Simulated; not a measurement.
# Effective band structure of BP with S on a P site, part 2 of 4

Aim: the bands of BP with S on a P site unfolded onto the small cell's zone, to see what the defect does to them.

DFT, PBEsol, plane-wave PAW, default files, scalar-relativistic.

So far, gap on the path (eV): step 2 (the host crystal) 1.13.

## 3. Relaxing the atoms

System of this step: B12P11S. The cell holds 24 atoms: 11 P, 1 S and 12 B. Its edges and angles: a = 6.418 Å, b = 6.418 Å, c = 7.175 Å, α = 77.1°, β = 77.1°, γ = 90.0°. It derives from BP. How the cell was made: dopant; site: P; dopant: S. Nearest the centre at fractional (0.625, 0.875, 0.500): S9 at 0.00 Å, B20 at 1.97 Å, B19 at 1.97 Å, B23 at 1.97 Å, B13 at 1.97 Å, P7 at 3.21 Å, P5 at 3.21 Å, P1 at 3.21 Å.

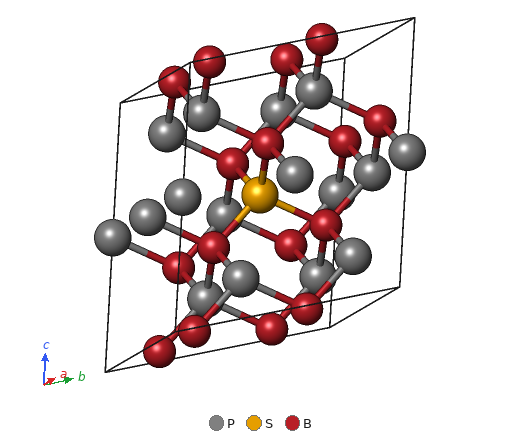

The cell of this step (phosphorus grey, sulfur orange, boron red). Bonds to atoms that aren't drawn are left out. Some periodic images of atoms are drawn too.

Atoms near a foreign or missing neighbour move off the ideal sites, so they are relaxed first.

Contents of input.yaml:

```yaml
crystal:
  lattice:
    - [-4.538, 0.0, 4.538]
    - [-4.538, 0.0, -4.538]
    - [-2.269, -6.807, 0.0]
  atoms:
    - { symbol: P, position: [0.4583333333, 0.2083333333, 0.1666666667] }
    - { symbol: P, position: [0.2916666667, 0.0416666667, 0.8333333333] }
    - { symbol: P, position: [0.125, 0.875, 0.5] }
    - { symbol: P, position: [0.4583333333, 0.7083333333, 0.1666666667] }
    - { symbol: P, position: [0.2916666667, 0.5416666667, 0.8333333333] }
    - { symbol: P, position: [0.125, 0.375, 0.5] }
    - { symbol: P, position: [0.9583333333, 0.2083333333, 0.1666666667] }
    - { symbol: P, position: [0.7916666667, 0.0416666667, 0.8333333333] }
    - { symbol: S, position: [0.625, 0.875, 0.5], spin: 0.3 }
    - { symbol: P, position: [0.9583333333, 0.7083333333, 0.1666666667] }
    - { symbol: P, position: [0.7916666667, 0.5416666667, 0.8333333333] }
    - { symbol: P, position: [0.625, 0.375, 0.5] }
    - { symbol: B, position: [0.3333333333, 0.8333333333, 0.6666666667], spin: 0.3 }
    - { symbol: B, position: [0.1666666667, 0.6666666667, 0.3333333333] }
    - { symbol: B, position: [0.0, 0.5, 0.0] }
    - { symbol: B, position: [0.3333333333, 0.3333333333, 0.6666666667] }
    - { symbol: B, position: [0.1666666667, 0.1666666667, 0.3333333333] }
    - { symbol: B, position: [0.0, 0.0, 0.0] }
    - { symbol: B, position: [0.8333333333, 0.8333333333, 0.6666666667], spin: 0.3 }
    - { symbol: B, position: [0.6666666667, 0.6666666667, 0.3333333333], spin: 0.3 }
    - { symbol: B, position: [0.5, 0.5, 0.0] }
    - { symbol: B, position: [0.8333333333, 0.3333333333, 0.6666666667] }
    - { symbol: B, position: [0.6666666667, 0.1666666667, 0.3333333333], spin: 0.3 }
    - { symbol: B, position: [0.5, 0.0, 0.0] }
magnetization:
  spin_polarized: true
kpoints:
  mp_grid: { grid: [4, 4, 4] }
scf:
  occupations: { method: fermi_dirac, width: 0.02 }
  n_extra_bands: 18
hamiltonian:
  xc: pbesol
  pseudopotentials: { kind: paw }
output:
  forces: true
relax:
  f_tol: 0.04
  max_steps: 40
```

Command:

```sh
$ dft run input.yaml --threads 2 --pin off --max-ram 6144MiB --backend cpu --events-out ev --progress --plain --runs-dir out
```

Numbers of over 12 decimals in the logs are rounded to 6 here.

Log:

```text
Warning: the band count 67 (scf.n_extra_bands) hosts the net moment |M| = 1.5000 μB (N_el = 97) but caps the reachable moment at 2·n_bands − N_el = 37.0000 μB, below the 74 bands that the automatic rule leaves for it — a moment growing past the seed, or the majority channel's smearing tail, pins there with fewer empty majority states than that count leaves; raise or omit scf.n_extra_bands unless the cap is intended
[...]
Crystal: 24 atoms, lattice volume = 280.359 Å³
Basis set: ecut = 420 eV, 5475 PW (Γ), exchange–correlation on 90×90×96 points (8 copies of the dense FFT grid, shifted against one another)
Bands: 67, of which v1, the nominal top of the filled ones, is band 49 counted from 1 (48 counted from 0)
Symmetry: 2 space group operations
[...]
k-points: 24 of 64 (time reversal used)
[...]
Starting moments: Σ|m| = 1.5 μB on 5 of 24 sites
[...]
SCF iter   1: F=—  HF=-10875.399354 eV  |F-HF|=—  |Δ(HF+E_count)|=         —  Δρ=4.50e-2 (↑4.45e-2 ↓4.50e-2)  dr2=2.80e1  dr2_m=7.16e-2  M=0.198 μB ∫|m|=0.292 μB  β_m=0.30  ethr=3.10e-3  ⟨swp⟩=9.0  Hψ=17008  notcnv=0  defer=62
[...]
spin=Collinear: Kerker preconditioning applied to the charge; magnetization (m = ρ↑ − ρ↓) channel mixes plain (no charge-response kernel on spin).
SCF iter   2: F=—  HF=-10870.823133 eV  |F-HF|=—  |Δ(HF+E_count)|=    4.58e0  Δρ=3.16e-2 (↑3.12e-2 ↓3.16e-2)  dr2=1.41e1  dr2_m=3.82e-2  M=0.135 μB ∫|m|=0.222 μB  β_m=0.30  ethr=3.10e-3  ⟨swp⟩=2.4  Hψ=5794  notcnv=0  defer=523
[...]
SCF iter   7: F=—  HF=-10866.277098 eV  |F-HF|=—  |Δ(HF+E_count)|=   1.65e-3  Δρ=9.61e-4 (↑9.61e-4 ↓8.40e-4)  dr2=6.87e-4  dr2_m=1.98e-3  M=0.033 μB ∫|m|=0.072 μB  β_m=0.30  ethr=2.18e-6  ⟨swp⟩=2.3  Hψ=4805  notcnv=0  defer=529
[...]
spin-set hold released at iteration 7 (site moments contracting): the magnetisation degrees of freedom join the quasi-Newton model from the next iteration; the mixer history was flushed
SCF iter   8: F=—  HF=-10866.278225 eV  |F-HF|=—  |Δ(HF+E_count)|=   1.13e-3  Δρ=7.23e-4 (↑7.23e-4 ↓6.42e-4)  dr2=4.35e-4  dr2_m=1.14e-3  M=0.025 μB ∫|m|=0.057 μB  β_m=0.65  ethr=7.08e-7  ⟨swp⟩=1.8  Hψ=3711  notcnv=0  defer=529
[...]
SCF iter  11: F=-10866.279905 eV  HF=-10866.279905 eV  |F-HF|=1.59e-7  |Δ(HF+E_count)|=   2.44e-7  Δρ=4.81e-6 (↑4.81e-6 ↓4.20e-6)  dr2=3.27e-7  dr2_m=3.18e-8  M=-0.000 μB ∫|m|=0.000 μB  ethr=4.49e-9  ⟨swp⟩=3.0  Hψ=7943  notcnv=0
WARN: the starting moments were not kept: the SCF closed with an absolute magnetisation of 4.3e-4 μB, where they sum to 1.5 μB in size (5 sites). That is at most 0.1 of that sum. Measured as dr2_m measures the in/out step, that magnetisation stands 5.6e-9 eV from none, at or under the dr2_threshold of 4.0e-5 eV: it is no larger than a step whose dr2_m would equal this threshold. The system may hold no moment; this SC [...]
SCF 1 converged in 11 iterations: F = -10866.279905 eV  dr2 = 3.27e-7
[...]
relax step   1: F+E_penalty+E_count = -10866.27990469 eV  Δ(F+E_penalty+E_count) = +0.000e0 eV  max|allowed force component| = 3.993e-1 eV/Å  Δτ_max = 0.0000 Å  (11 SCF iters, dr2 threshold 4.00e-5 eV, accepted)
[...]
Starting moments: Σ|m| = 1.5 μB on 5 of 24 sites; this step starts from the density that it was given
[...]
iter 1 solved again at ethr=9.34e-6 eV; its pass at ethr=3.10e-3 eV (dr2=9.06e-3 eV) is discarded
SCF iter   1: F=—  HF=-10866.321784 eV  |F-HF|=—  |Δ(HF+E_count)|=         —  Δρ=8.74e-4 (↑8.51e-4 ↓8.74e-4)  dr2=8.80e-3  dr2_m=1.60e-5  M=-0.000 μB ∫|m|=0.005 μB  β_m=0.30  ethr=9.34e-6  ⟨swp⟩=2.8  Hψ=10897  notcnv=0  defer=530
[...]
spin=Collinear: Resta preconditioning applied to the charge; magnetization (m = ρ↑ − ρ↓) channel mixes plain (no charge-response kernel on spin).
SCF iter   2: F=—  HF=-10866.320345 eV  |F-HF|=—  |Δ(HF+E_count)|=   1.44e-3  Δρ=6.08e-4 (↑5.91e-4 ↓6.08e-4)  dr2=4.05e-3  dr2_m=8.89e-6  M=-0.000 μB ∫|m|=0.004 μB  β_m=0.61  ethr=9.07e-6  ⟨swp⟩=1.0  Hψ=2686  notcnv=0  defer=530
[...]
SCF iter   5: F=-10866.319134 eV  HF=-10866.319134 eV  |F-HF|=3.13e-9  |Δ(HF+E_count)|=   4.95e-7  Δρ=4.77e-6 (↑4.77e-6 ↓4.72e-6)  dr2=2.73e-7  dr2_m=4.58e-10  M=-0.000 μB ∫|m|=0.000 μB  ethr=6.26e-9  ⟨swp⟩=1.4  Hψ=8507  notcnv=0
the starting moments were not kept: the SCF closed with an absolute magnetisation of 3.2e-5 μB, where they sum to 1.5 μB in size (5 sites). That is at most 0.1 of that sum. Measured as dr2_m measures the in/out step, that magnetisation stands 4.2e-11 eV from none, at or under the dr2_threshold of 1.0e-5 eV: it is no larger than a step whose dr2_m would equal this threshold.
SCF 2 converged in 5 iterations: F = -10866.319134 eV  dr2 = 2.73e-7
relax step   2: F+E_penalty+E_count = -10866.31913419 eV  Δ(F+E_penalty+E_count) = -3.923e-2 eV  max|allowed force component| = 1.408e-1 eV/Å  Δτ_max = 0.0193 Å  (5 SCF iters, dr2 threshold 9.97e-6 eV, accepted)
SCF iter   1: F=—  HF=-10866.328152 eV  |F-HF|=—  |Δ(HF+E_count)|=         —  Δρ=5.64e-4 (↑5.11e-4 ↓5.64e-4)  dr2=2.99e-3  dr2_m=1.09e-5  M=-0.000 μB ∫|m|=0.004 μB  β_m=0.30  ethr=2.31e-5  ⟨swp⟩=3.7  Hψ=7279  notcnv=0  defer=532
[...]
SCF iter   6: F=-10866.327300 eV  HF=-10866.327300 eV  |F-HF|=9.33e-10  |Δ(HF+E_count)|=   5.19e-9  Δρ=4.15e-7 (↑4.13e-7 ↓4.15e-7)  dr2=2.84e-9  dr2_m=4.88e-12  M=-0.000 μB ∫|m|=0.000 μB  ethr=4.79e-11  ⟨swp⟩=1.4  Hψ=8512  notcnv=0
[...]
SCF 3 converged in 6 iterations: F = -10866.327300 eV  dr2 = 2.84e-9
[...]
relax step   3: F+E_penalty+E_count = -10866.32729979 eV  Δ(F+E_penalty+E_count) = -8.166e-3 eV  max|allowed force component| = 4.650e-2 eV/Å  Δτ_max = 0.0132 Å  (6 SCF iters, accepted)
SCF iter   1: F=—  HF=-10866.328598 eV  |F-HF|=—  |Δ(HF+E_count)|=         —  Δρ=2.76e-4 (↑2.49e-4 ↓2.76e-4)  dr2=7.39e-4  dr2_m=2.08e-6  M=-0.000 μB ∫|m|=0.002 μB  β_m=0.30  ethr=6.77e-6  ⟨swp⟩=3.1  Hψ=7201  notcnv=0  defer=533
[...]
SCF iter   6: F=-10866.328402 eV  HF=-10866.328402 eV  |F-HF|=6.91e-11  |Δ(HF+E_count)|=   3.29e-9  Δρ=2.30e-7 (↑2.30e-7 ↓2.22e-7)  dr2=7.88e-10  dr2_m=3.13e-12  M=-0.000 μB ∫|m|=0.000 μB  ethr=1.89e-11  ⟨swp⟩=1.2  Hψ=8663  notcnv=0
[...]
SCF 4 converged in 6 iterations: F = -10866.328402 eV  dr2 = 7.88e-10
relax step   4: F+E_penalty+E_count = -10866.32840199 eV  Δ(F+E_penalty+E_count) = -1.102e-3 eV  max|allowed force component| = 1.440e-2 eV/Å  Δτ_max = 0.0057 Å  (6 SCF iters, accepted)
SCF converged after 6 iterations
Magnetization: -0.0000 μB (48.5000 up, 48.5000 down)
Absolute magnetization: 0.0000 μB (∫|ρ↑−ρ↓|, with the PAW one-centre terms)
[...]
Per-site moments (μB) at R_I (Å): [(3.347801879093056e-8, 0.807936), (3.347801877714174e-8, 0.807936), (3.851136071490755e-8, 0.806628), (4.7568678087588736e-8, 0.807886), (3.044350914670478e-8, 0.809185), (3.938986370488314e-8, 0.810295), (3.044350915092884e-8, 0.809185), (4.756867808811794e-8, 0.807886), (4.371833087154934e-7, 0.823039), (2.7203677073079544e-8, 0.808013), (2.7203677049203674e-8, 0.808013), (3.85113 [...]
Free energy (F): -10866.328402 eV
[...]
Internal energy: -10866.325651 eV  (E = F + TS)
E sigma→0 (E₀):  -10866.327026 eV
Entropy (-TS):   -0.002751 eV (-0.115 meV/atom)
Fermi energy:    10.704005 eV
[...]
--- Forces (eV/Å), atoms counted from 1 ---
  atom   1  P      0.00715869     0.01440184    -0.00254472
  atom   2  P     -0.00715869    -0.01440184    -0.00254472
  atom   3  P      0.00418998     0.01006593     0.00039529
  atom   4  P      0.00311507     0.00798417    -0.00742936
  atom   5  P      0.00649913    -0.00988167     0.00909859
  atom   6  P     -0.00000000     0.00000000    -0.00579066
  atom   7  P     -0.00649913     0.00988167     0.00909859
  atom   8  P     -0.00311507    -0.00798417    -0.00742936
  atom   9  S      0.00000000    -0.00000000    -0.00049852
  atom  10  P     -0.00604430    -0.00244055     0.00488152
  atom  11  P      0.00604430     0.00244055     0.00488152
  atom  12  P     -0.00418998    -0.01006593     0.00039529
  atom  13  B     -0.00510507     0.00551467    -0.00802979
  atom  14  B      0.00438126    -0.00464704     0.00731057
  atom  15  B      0.00000000    -0.00000000     0.00269966
  atom  16  B      0.00648986     0.00769609    -0.00505277
  atom  17  B     -0.00648986    -0.00769609    -0.00505277
  atom  18  B      0.00170215     0.00995519    -0.00521492
  atom  19  B     -0.00365700    -0.00337808     0.00513315
  atom  20  B      0.00365700     0.00337808     0.00513315
  atom  21  B     -0.00170215    -0.00995519    -0.00521492
  atom  22  B     -0.00438126     0.00464704     0.00731057
  atom  23  B      0.00510507    -0.00551467    -0.00802979
  atom  24  B      0.00000000    -0.00000000     0.00649305
  max |Σ_I F_I| component: 1.32e-6 eV/Å
--- Relaxed structure (4 steps of the walk, 4 accepted, 0 SCFs on fresh bases) ---
  F+E_penalty+E_count = -10866.32840199 eV   max|allowed force component| = 1.440e-2 eV/Å
  atoms:
    - { symbol: P, position: [0.457500, 0.207569, 0.166780] }
    - { symbol: P, position: [0.292431, 0.042500, 0.833220] }
    - { symbol: P, position: [0.125689, 0.875676, 0.497156] }
    - { symbol: P, position: [0.457303, 0.708974, 0.167082] }
    - { symbol: P, position: [0.292244, 0.540656, 0.833883] }
    - { symbol: P, position: [0.125018, 0.374982, 0.500000] }
    - { symbol: P, position: [0.959344, 0.207756, 0.166117] }
    - { symbol: P, position: [0.791026, 0.042697, 0.832918] }
    - { symbol: S, position: [0.624935, 0.875065, 0.500000] }
    - { symbol: P, position: [0.959170, 0.709055, 0.166747] }
    - { symbol: P, position: [0.790945, 0.540830, 0.833253] }
    - { symbol: P, position: [0.624324, 0.374311, 0.502844] }
    - { symbol: B, position: [0.328233, 0.832555, 0.668956] }
    - { symbol: B, position: [0.166607, 0.666459, 0.333207] }
    - { symbol: B, position: [-0.0013082, 0.501308, 0] }
    - { symbol: B, position: [0.333062, 0.333174, 0.667007] }
    - { symbol: B, position: [0.166826, 0.166938, 0.332993] }
    - { symbol: B, position: [0.00029475, -0.00103633, -0.00105029] }
    - { symbol: B, position: [0.837170, 0.832838, 0.668534] }
    - { symbol: B, position: [0.667162, 0.662830, 0.331466] }
    - { symbol: B, position: [0.501036, 0.499705, 0.00105029] }
    - { symbol: B, position: [0.833541, 0.333393, 0.666793] }
    - { symbol: B, position: [0.667445, 0.171767, 0.331044] }
    - { symbol: B, position: [0.500001, -8.061068773046465e-7, 0] }
```

Run time: 2.6 min. Hardware: 2 threads of Arm Neoverse V1, shared host; peak memory 0.95 GiB.

Relaxation path:

```
step  energy less that of the first step (eV)  largest force component (eV/Å)
   1                                   0.0000                          0.3993
   2                                  -0.0392                          0.1408
   3                                  -0.0474                          0.0465
   4                                  -0.0485                          0.0144
```

Forces are held to the 2 operations that the run works with; a distortion that breaks them can't arise in this run.

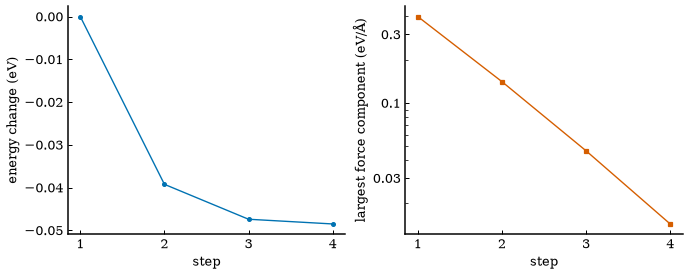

Energy and largest force along the relaxation.

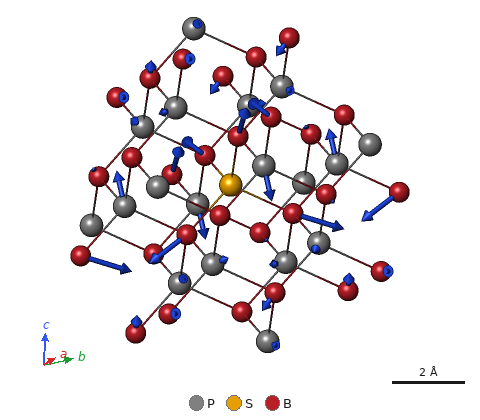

Displacements in the relaxation near the centre, exaggerated; the longest in the cell stands for 0.03 Å.

The atoms that moved most (Å):

```
atom      dx      dy      dz  length
 B13   0.021  -0.016  -0.020   0.033
 B23  -0.021   0.016  -0.020   0.033
 B20   0.019   0.013   0.020   0.030
 B19  -0.019  -0.013   0.020   0.030
 P12   0.000  -0.019   0.000   0.019
  P3   0.000   0.019   0.000   0.019
 B15   0.000   0.000  -0.012   0.012
 B18   0.006   0.007   0.006   0.011
```

Numbers from this step:

```
free energy             : -10866.3284 eV
energy at zero smearing : -10866.3270 eV
smearing term TS        : 0.002751 eV
Fermi energy            : 10.70 eV
symmetry operations     : 2
```

The relaxation ends 2.0 meV an atom lower, with a largest force component of 0.014 eV/Å. No moment survives the cycle: this start ends non-magnetic.

[end of part 2 of 4]

[Logs are printed without paths, hosts, clocks, repeated set-up lines and the standing remarks that a program may print on its own settings, such as how far it seeks lower states.]

[Hosts, paths, dates, database ids (printed as entryN), source tags and the programs' standing remarks are cut or masked in the printed files.]

[Maps of the electrostatic potential energy from the program leave out the sawtooth potential of an applied field or a dipole correction, so their vacuum need not be flat; work functions include it.]
